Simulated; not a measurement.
# Vibrational spectrum of crystalline YCu

YCu (space group Pm3̄m, No. 221); a = 3.425 Å. The plot shows phonons computed with PBEsol from force constants that density-functional perturbation theory gave on 4 × 4 × 4 wavevectors (a plane-wave cutoff of 420 eV and 12 × 12 × 12 k-points), at the computed lattice constants. The density of states beside it is slightly smoothed.

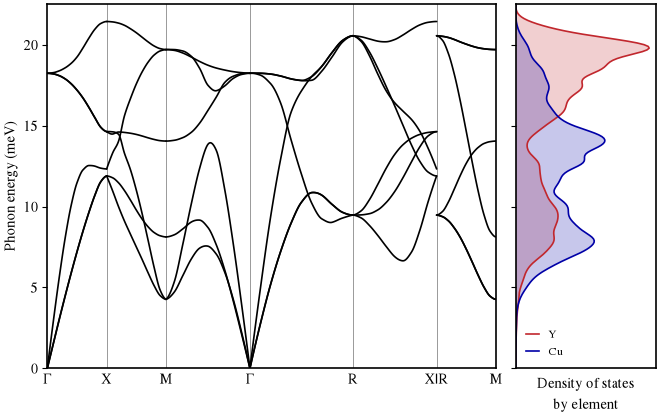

Six branches are drawn, three for each of the two atoms of the primitive cell. In the lowest 30 % of the frequency range Cu has 67 % of the density of states, in the highest quarter Y has 79 %. Half of the modes lie below 13.9 meV, and the density of states is highest near 19.8 meV. The slopes of the acoustic branches next to Γ give speeds of sound towards X of 2.5 km/s for the two transverse waves and 4.8 km/s for the longitudinal one. Along Γ–X, for example, the two lowest branches coincide: they are the transverse acoustic pair, which reaches 11.9 meV at X. At 300 K the thermal energy kT corresponds to 25.9 meV; the harmonic heat capacity then reaches 97 % of the classical 3R per mole of atoms.

The structure is taken as given: this run doesn't tell whether it is the form that the compound takes at room conditions.

Cost of the run (DFPT phonons, PBEsol, YCu, 2 atoms, k-mesh 12×12×12, cutoff 420 eV, q-mesh 4×4×4): 5.6 min of wall time on 4 threads of Arm Neoverse V1, shared host.
